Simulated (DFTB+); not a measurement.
System: NiO₂, space group R-3m (No. 166).

Starting cell:
```yaml
crystal:
  lattice:
    - [1.40213, 0.80952, 6.97429]
    - [-1.40213, 0.80952, 6.97429]
    - [0.00000, -1.61904, 6.97429]
  atoms:
    - { symbol: Ni, position: [0.00000, 0.00000, 0.00000] }
    - { symbol: O, position: [0.37879, 0.37879, 0.37879] }
    - { symbol: O, position: [0.62121, 0.62121, 0.62121] }
```

Calculation (DFTB+ 25.1): tight-binding or semiempirical theory, collinear spins; energies at scaled volumes of the given cell, shape and fractions fixed, counted from the fit's minimum, third-order Birch-Murnaghan fit. Level: GFN1-xTB, collinear spin.

k mesh 4×4×4; occupations Fermi–Dirac; smearing width 0.05 eV; potentials the method's own minimal valence basis; program settings supercell 2,2,2, atoms in supercell 24.

What does the calculation give for the energy against volume? The volume takes the values 14.88, 15.20, 15.52, 15.83, 16.15, 16.47, 16.78 Å³/atom.

A third-order Birch–Murnaghan fit gives V0 = 15.98 Å³/atom, B0 = 103 GPa and B′ = 3.5. The energy is 27.00 meV/atom at volume 14.88 Å³/atom and 11.83 meV/atom at 16.78 Å³/atom; the lowest computed point is at volume 15.83 Å³/atom (0.39 meV/atom), and no other minimum shows.

```json
{"volume (Å³/atom)": "14.88", "energy (meV/atom)": "27.00"}
{"volume (Å³/atom)": "15.20", "energy (meV/atom)": "13.41"}
{"volume (Å³/atom)": "15.52", "energy (meV/atom)": "4.56"}
{"volume (Å³/atom)": "15.83", "energy (meV/atom)": "0.39"}
{"volume (Å³/atom)": "16.15", "energy (meV/atom)": "0.54"}
{"volume (Å³/atom)": "16.47", "energy (meV/atom)": "4.54"}
{"volume (Å³/atom)": "16.78", "energy (meV/atom)": "11.83"}
```

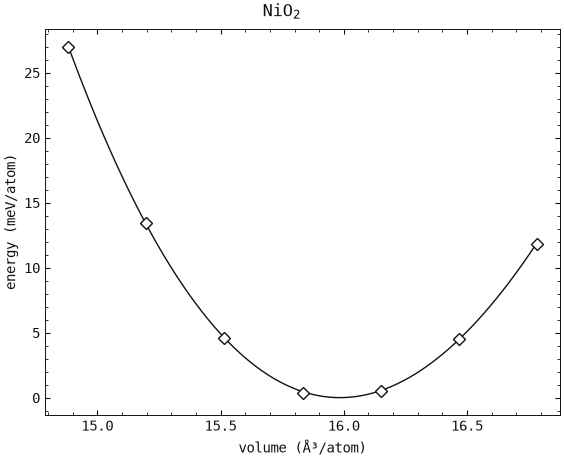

Caveats: older periodic electrostatics; shape and atomic fractions are frozen while scaling, which makes layered, chain and framework solids too stiff.

Cost: 8 timed runs behind this took 31 s to 4.4 min of wall time each (median 39 s), on one thread of Intel Xeon Platinum 8488C (Sapphire Rapids). Launch command: `dftb+ > dftb.out`. The hosts were shared with other jobs, which can slow a run.
